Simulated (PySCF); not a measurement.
**SiH3Cl (chlorosilane) at wB97M-V/aug-cc-pVDZ**

Aim: the energy change on altering one bond length of SiH3Cl (chlorosilane) at wB97M-V/aug-cc-pVDZ, from 2 runs. 

The results are computed with PySCF 2.14.0.

3 further runs of the same task are left out: 3 set aside as unsound or not needed. Runs told in other sessions of the task aren't counted.

**Experimental background.**

From NIST CCCBDB, for the gas: dipole moment 1.31 D.

The runs below are set against these values where they give the same quantity.

### Step 1. The system as given

SiH3Cl has 5 atoms, charge 0, and is taken as a singlet. As SMILES, `[SiH3]Cl`. The shape is that of a PBE0-D4/def2-TZVP optimisation.

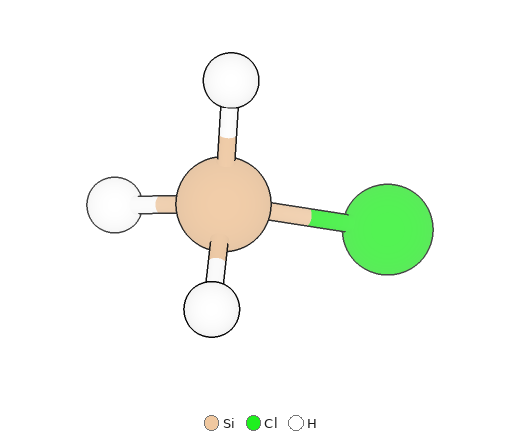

Viewed from a chosen angle; silicon light orange, chlorine green, hydrogen white.

### Step 2. A single-point energy at wB97M-V/aug-cc-pVDZ

Contents of calc.py:

```python
from pyscf import gto, dft

mol = gto.M(
    atom='''
Si    -0.112000     0.018600    -0.030900
Cl     1.838300    -0.513500     0.329900
H     -0.950900    -0.488300     1.079100
H     -0.534700    -0.585700    -1.314900
H     -0.190800     1.495400    -0.104700
''',
    spin=0,
    verbose=3,
    charge=0,
    basis='aug-cc-pvdz',
    max_memory=1860,
)

mf = dft.RKS(mol, xc='wb97m-v')
mf.conv_tol = 1e-10
mf.nlcgrids.level = 1
mf.grids.level = 5
mf.kernel()
if not mf.converged:
    mf = mf.newton().run(mf.mo_coeff, mf.mo_occ)

e_tot = mf.e_tot
print('E(%s) = %.9f' % ('WB97M-V', e_tot))
```

On the command line:

```bash
$ OMP_NUM_THREADS=1 python calc.py
```

What it wrote:

```text
converged SCF energy = -751.47828363976
E(WB97M-V) = -751.478283640
```

It took 34 s on 1 thread of Arm Neoverse V2, shared host; peak memory 0.44 GiB.

### Step 3. The distorted shape at the same level

Contents of run.py:

```python
from pyscf import gto, dft

molecule = gto.M(
    atom='''
Si  -0.017442  -1.753530   0.057658
Cl   1.932858  -2.285630   0.418458
H   -0.856342  -2.260430   1.167658
H   -0.440142  -2.357830  -1.226342
H   -0.190800   1.495400  -0.104700
''',
    max_memory=1860,
    basis='aug-cc-pvdz',
    spin=0,
    verbose=3,
)

ks = dft.RKS(molecule, xc='wb97m-v')
ks.nlcgrids.level = 1
ks.conv_tol = 1e-10
ks.grids.level = 5
ks.kernel()
if not ks.converged:
    ks = ks.newton().run(ks.mo_coeff, ks.mo_occ)

e_final = ks.e_tot
print('E = %.10f Eh' % e_final)
```

On the command line:

```bash
$ OMP_NUM_THREADS=1 python run.py
```

What it wrote:

```text
converged SCF energy = -751.304975206093
E = -751.3049752061 Eh
```

Run time: 37 s. Hardware: 1 thread of Arm Neoverse V2, shared host; peak memory 0.44 GiB.

### Step 4. Results

Level: wB97M-V/aug-cc-pVDZ.

| quantity | value |
| --- | --- |
| first shape: total energy | -751.47828 Eh |
| first shape: dipole moment | 1.39 D |
| first shape: HOMO energy | -11.27 eV |
| first shape: LUMO energy | 0.51 eV |
| first shape: HOMO–LUMO gap | 11.78 eV |
| distorted shape: total energy | -751.30498 Eh |
| distorted shape: dipole moment | 2.68 D |
| distorted shape: HOMO energy | -8.41 eV |
| distorted shape: LUMO energy | -2.39 eV |
| distorted shape: HOMO–LUMO gap | 6.02 eV |
| energy change with the Si1–H5 bond stretched from 1.481 to 3.258 Å | 4.716 eV |

With the Si1–H5 bond stretched from 1.481 to 3.258 Å the energy rises by 4.72 eV (455 kJ/mol). The first shape isn't relaxed at this level, so the change isn't measured from a minimum. A restricted reference can't describe the breaking bond well at this length. Mulliken charges (first shape) run from -0.55 on Si1 to +0.29 on H4; in a basis this large or diffuse they mean little. Experiment gives 1.31 D for the dipole moment (NIST CCCBDB), so the computed value is 0.08 D (6 %) too high.
